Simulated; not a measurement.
# CH7GeSi radical: one molecule under many settings, part 2 of 2

Gaussian basis; the settings change from run to run.

## (7) r2SCAN50/STO-3G

File in.yaml:

```yaml
crystal:
  periodic: [false, false, false]
  atoms:
    - {symbol: C, position_ang: [-1.028158, 1.294740, -0.763849]}
    - {symbol: Ge, position_ang: [-0.242377, -0.504237, -0.827312]}
    - {symbol: Si, position_ang: [0.885812, -1.160683, 1.156079]}
    - {symbol: H, position_ang: [-1.599619, 1.486414, -1.672457]}
    - {symbol: H, position_ang: [-0.235698, 2.042757, -0.684078]}
    - {symbol: H, position_ang: [-1.688748, 1.388313, 0.098195]}
    - {symbol: H, position_ang: [0.639336, -0.650745, -2.090889]}
    - {symbol: H, position_ang: [1.389182, -2.550781, 1.000381]}
    - {symbol: H, position_ang: [-0.074283, -1.121059, 2.291745]}
    - {symbol: H, position_ang: [2.037653, -0.275917, 1.495280]}
basis:
  gaussian: {orbitals: STO-3G}
magnetization: {spin_polarized: true, initial_magnetization: 1}
hamiltonian: {xc: {name: r2SCAN50}}
```

Launch:

```
$ dft run in.yaml --threads 4 --pin off --events-out ev --progress --plain --max-ram 10444MiB
```

Standard output (excerpt; [...] marks lines left out):

```text
Functional definition: r2SCAN50
  name "r2SCAN50"
  cite "Bursch, Neugebauer, Ehlert & Grimme, J. Chem. Phys. 156, 134105 (2022) doi:10.1063/5.0086040"
  cite "Furness, Kaplan, Ning, Perdew & Sun, J. Phys. Chem. Lett. 11, 8208 (2020) doi:10.1021/acs.jpclett.0c02405"
  cite "Furness, Kaplan, Ning, Perdew & Sun, J. Phys. Chem. Lett. 11, 9248 (2020) doi:10.1021/acs.jpclett.0c03077"
  parent r2scan
[...]
436 factors; integrals over basis functions are off by at most 3.6e-5 eV
[...]
mean field -64793.86182833 eV, -2381.1305033340 hartree, gradient 3.5e-5 eV, S^2 0.752263; 0 other end points of the search recorded, 0 dependent functions left out
reference -64793.86183269 eV, -2381.1305034943 hartree; 30, 29 occupied and 9, 10 virtual orbitals, 436 factors
Total energy: -64793.86183269 eV, -2381.1305034943 hartree
```

Run time: 1 s. Hardware: 4 threads of Intel Xeon Platinum 8488C, shared host.

⟨S²⟩ 0.752.

## (8) B3LYP/aug-cc-pVTZ

Set apart from the defaults: D3(BJ) with three-body dispersion.

in.yaml: that of step 7 with these lines changed.

```diff
@@ -14,4 +14,5 @@
 basis:
-  gaussian: {orbitals: STO-3G}
+  gaussian: {orbitals: aug-cc-pVTZ}
 magnetization: {spin_polarized: true, initial_magnetization: 1}
-hamiltonian: {xc: {name: r2SCAN50}}
+hamiltonian: {xc: {name: B3LYP}, dispersion: d3bjatm}
+output: {forces: true}
```

The command is unchanged.

Standard output (excerpt; [...] marks lines left out):

```text
Functional definition: B3LYP
  name "B3LYP"
  cite "Stephens, Devlin, Chabalowski & Frisch, J. Phys. Chem. 98, 11623 (1994) doi:10.1021/j100096a001"
  cite "Becke, Phys. Rev. A 38, 3098 (1988) doi:10.1103/PhysRevA.38.3098"
  cite "Lee, Yang & Parr, Phys. Rev. B 37, 785 (1988) doi:10.1103/PhysRevB.37.785"
  cite "Vosko, Wilk & Nusair, Can. J. Phys. 58, 1200 (1980) doi:10.1139/p80-159"
[...]
1483 factors; their error is unknown
[...]
mean field -65549.94203832 eV, -2408.9159385618 hartree, gradient 2.2e-5 eV, S^2 0.752138; 0 other end points of the search recorded, 0 dependent functions left out
[...]
reference -65549.94240002 eV, -2408.9159518539 hartree; 30, 29 occupied and 286, 287 virtual orbitals, 1483 factors
Total energy: -65550.30252168 eV, -2408.9291860808 hartree
Atom 0 at    -1.028158     1.294740    -0.763849 Å, force    -0.110806     0.263393     0.002236 eV/Å
Atom 1 at    -0.242377    -0.504237    -0.827312 Å, force    -0.031699    -0.200127    -0.118418 eV/Å
Atom 2 at     0.885812    -1.160683     1.156079 Å, force     0.090332    -0.063883     0.163343 eV/Å
Atom 3 at    -1.599619     1.486414    -1.672457 Å, force     0.035003    -0.002093     0.063235 eV/Å
Atom 4 at    -0.235698     2.042757    -0.684078 Å, force    -0.049837    -0.034005    -0.006001 eV/Å
Atom 5 at    -1.688748     1.388313     0.098195 Å, force     0.044414    -0.001523    -0.058122 eV/Å
Atom 6 at     0.639336    -0.650745    -2.090889 Å, force     0.025941     0.015311    -0.021472 eV/Å
Atom 7 at     1.389182    -2.550781     1.000381 Å, force    -0.011058     0.042416     0.010054 eV/Å
Atom 8 at    -0.074283    -1.121059     2.291745 Å, force     0.029662     0.000170    -0.031407 eV/Å
Atom 9 at     2.037653    -0.275917     1.495280 Å, force    -0.021953    -0.019659    -0.003448 eV/Å
Dipole moment:    -0.074310     0.162036    -0.012737 e Å
```

Run time: 9 s. Hardware: 4 threads of Intel Xeon Platinum 8488C, shared host; peak memory 1.3 GiB.

Largest force 0.286 eV/Å, dipole 0.86 D, ⟨S²⟩ 0.752.

## (9) SPW92/def2-SVP

in.yaml: that of step 8 with these lines changed.

```diff
@@ -14,5 +14,5 @@
 basis:
-  gaussian: {orbitals: aug-cc-pVTZ}
+  gaussian: {orbitals: def2-SVP}
 magnetization: {spin_polarized: true, initial_magnetization: 1}
-hamiltonian: {xc: {name: B3LYP}, dispersion: d3bjatm}
+hamiltonian: {xc: {name: SPW92}}
 output: {forces: true}
```

The command is unchanged.

Standard output (excerpt; [...] marks lines left out):

```text
Functional definition: SPW92
  name "SPW92"
  cite "Dirac, Proc. Camb. Phil. Soc. 26, 376 (1930) doi:10.1017/S0305004100016108"
  cite "Slater, Phys. Rev. 81, 385 (1951) doi:10.1103/PhysRev.81.385"
  cite "Perdew & Wang, Phys. Rev. B 45, 13244 (1992) doi:10.1103/PhysRevB.45.13244"
[...]
1111 factors; their error is unknown
[...]
mean field -65406.07359995 eV, -2403.6288709692 hartree, gradient 1.0e-5 eV, S^2 0.751039; 0 other end points of the search recorded, 0 dependent functions left out
[...]
reference -65406.07363497 eV, -2403.6288722560 hartree; 30, 29 occupied and 69, 70 virtual orbitals, 1111 factors
Total energy: -65406.07363497 eV, -2403.6288722560 hartree
Atom 0 at    -1.028158     1.294740    -0.763849 Å, force     0.315684    -0.728487    -0.005358 eV/Å
Atom 1 at    -0.242377    -0.504237    -0.827312 Å, force    -0.115799     0.146004     0.241722 eV/Å
Atom 2 at     0.885812    -1.160683     1.156079 Å, force    -0.245426     0.158122    -0.435458 eV/Å
Atom 3 at    -1.599619     1.486414    -1.672457 Å, force    -0.322955     0.085937    -0.536856 eV/Å
Atom 4 at    -0.235698     2.042757    -0.684078 Å, force     0.478331     0.409257     0.040448 eV/Å
Atom 5 at    -1.688748     1.388313     0.098195 Å, force    -0.375203     0.032767     0.503641 eV/Å
Atom 6 at     0.639336    -0.650745    -2.090889 Å, force     0.090025    -0.003366    -0.115853 eV/Å
Atom 7 at     1.389182    -2.550781     1.000381 Å, force     0.116143    -0.321426    -0.040731 eV/Å
Atom 8 at    -0.074283    -1.121059     2.291745 Å, force    -0.223102     0.009909     0.262065 eV/Å
Atom 9 at     2.037653    -0.275917     1.495280 Å, force     0.282301     0.211283     0.086379 eV/Å
Dipole moment:    -0.063150     0.195814    -0.018930 e Å
```

Run time: 0.55 s. Hardware: 4 threads of Intel Xeon Platinum 8488C, shared host.

Largest force 0.794 eV/Å, dipole 0.99 D, ⟨S²⟩ 0.751.

## (10) wB97X/cc-pVTZ

Options: multiplicity 4, atoms shaken by 0.08 Å, density fitting with def2-universal-jkfit, high accuracy.

File in.yaml:

```yaml
crystal:
  periodic: [false, false, false]
  atoms:
    - {symbol: C, position_ang: [-1.057865, 1.356270, -0.663115]}
    - {symbol: Ge, position_ang: [-0.107413, -0.490203, -0.814493]}
    - {symbol: Si, position_ang: [0.791418, -1.166377, 1.195079]}
    - {symbol: H, position_ang: [-1.662811, 1.513485, -1.629916]}
    - {symbol: H, position_ang: [-0.266398, 2.065450, -0.856903]}
    - {symbol: H, position_ang: [-1.740878, 1.521258, 0.123012]}
    - {symbol: H, position_ang: [0.533766, -0.543321, -1.953813]}
    - {symbol: H, position_ang: [1.427926, -2.344508, 0.954433]}
    - {symbol: H, position_ang: [-0.153505, -1.240812, 2.420647]}
    - {symbol: H, position_ang: [2.011664, -0.192980, 1.484459]}
basis:
  gaussian: {orbitals: cc-pVTZ, fitting: {mean_field: def2-universal-jkfit}}
magnetization: {spin_polarized: true, initial_magnetization: 3}
hamiltonian: {xc: {name: wB97X}}
accuracy: high
output: {forces: true}
```

The command is unchanged.

Standard output (excerpt; [...] marks lines left out):

```text
Functional definition: wB97X
  name "wB97X"
  cite "Chai & Head-Gordon, J. Chem. Phys. 128, 084106 (2008) doi:10.1063/1.2834918"
  cite "Becke, J. Chem. Phys. 107, 8554 (1997) doi:10.1063/1.475007"
[...]
  # The coefficients of nought are those of the uniform gas.
[...]
      + exact_x_lr(omega)
[...]
      + integral(e_c_pw_opposite_spin*poly(b97_u_opposite, 1, cos1, cos2, cos3, cos4))
595 factors; integrals over basis functions are off by at most 1.2e0 eV
595 factors; integrals over basis functions are off by at most 3.2e-6 eV
[...]
mean field -65540.67668847 eV, -2408.5754432352 hartree, gradient 3.4e-8 eV, S^2 3.765547; 4 other end points of the search recorded, 0 dependent functions left out
[...]
reference -65540.67668590 eV, -2408.5754431407 hartree; 31, 28 occupied and 174, 177 virtual orbitals, 595 factors
Total energy: -65540.67668590 eV, -2408.5754431407 hartree
Atom 0 at    -1.057865     1.356270    -0.663115 Å, force    -1.068018     1.585295    -2.713424 eV/Å
Atom 1 at    -0.107413    -0.490203    -0.814493 Å, force    -3.359176    -1.165537     3.642302 eV/Å
Atom 2 at     0.791418    -1.166377     1.195079 Å, force    -0.034005     4.176129     2.787283 eV/Å
Atom 3 at    -1.662811     1.513485    -1.629916 Å, force     0.621003    -1.235442     0.965108 eV/Å
Atom 4 at    -0.266398     2.065450    -0.856903 Å, force     0.617696     0.214505     0.948922 eV/Å
Atom 5 at    -1.740878     1.521258     0.123012 Å, force    -0.149954     0.140710     1.332060 eV/Å
Atom 6 at     0.533766    -0.543321    -1.953813 Å, force     3.118365     0.247591    -5.885315 eV/Å
Atom 7 at     1.427926    -2.344508     0.954433 Å, force     0.864307    -2.944307    -0.551580 eV/Å
Atom 8 at    -0.153505    -1.240812     2.420647 Å, force     0.345040    -0.405237    -0.217227 eV/Å
Atom 9 at     2.011664    -0.192980     1.484459 Å, force    -0.955259    -0.613707    -0.308130 eV/Å
Dipole moment:    -0.169559     0.307673    -0.168716 e Å
```

It took 53 s on 4 threads of Intel Xeon Platinum 8488C, shared host; peak memory 1.4 GiB.

Largest force 6.665 eV/Å, dipole 1.87 D, ⟨S²⟩ 3.766.

## (11) The runs in one table

| level | charge | multiplicity | geometry | functions | energy (eV) | time |
| --- | --- | --- | --- | --- | --- | --- |
| LC-wPBE/6-31G | 0 | 2 | relaxed | 65 | -65524.096 | 1 s |
| RPBE/def2-mTZVP | 0 | 4 | relaxed | 98 | -65536.744 | 7.5 s |
| wB97/def2-TZVP | 0 | 2 | shaken | 158 | -65548.765 | 6 s |
| B97/def2-TZVPD | 0 | 4 | shaken | 197 | -65534.759 | 17 s |
| PBE0/STO-3G | 0 | 2 | relaxed | 39 | -64779.869 | 1.2 s |
| r2SCAN50/STO-3G | 0 | 2 | relaxed | 39 | -64793.862 | 1 s |
| B3LYP/aug-cc-pVTZ | 0 | 2 | relaxed | 316 | -65550.303 | 9 s |
| SPW92/def2-SVP | 0 | 2 | relaxed | 99 | -65406.074 | 0.55 s |
| wB97X/cc-pVTZ | 0 | 4 | shaken | 205 | -65540.677 | 53 s |

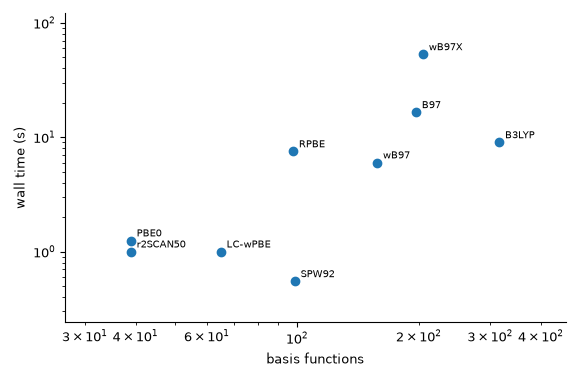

Wall time against the number of basis functions (shared host).

## (12) Results

The summary covers parts 1 to 2.

```
                                         quantity                   value
                                             runs                       9
                                         quickest  SPW92/def2-SVP, 0.55 s
                                          slowest     wB97X/cc-pVTZ, 53 s
spread of total energies, same state and geometry                770.4 eV
                  dipole, same state and geometry          0.86 to 0.99 D
```

What this shows: wB97X/cc-pVTZ took 96 times as long as SPW92/def2-SVP. The jobs differ in tasks and options as well as level. Total energies at one charge and spin differ by 770 eV between levels, so only differences within one level mean anything. At the PBE0-D4/def2-TZVP geometry and in the same state, the sound runs without point charges leave forces up to 0.79 eV/Å (SPW92/def2-SVP), against 9.8 eV/Å where the atoms were moved.
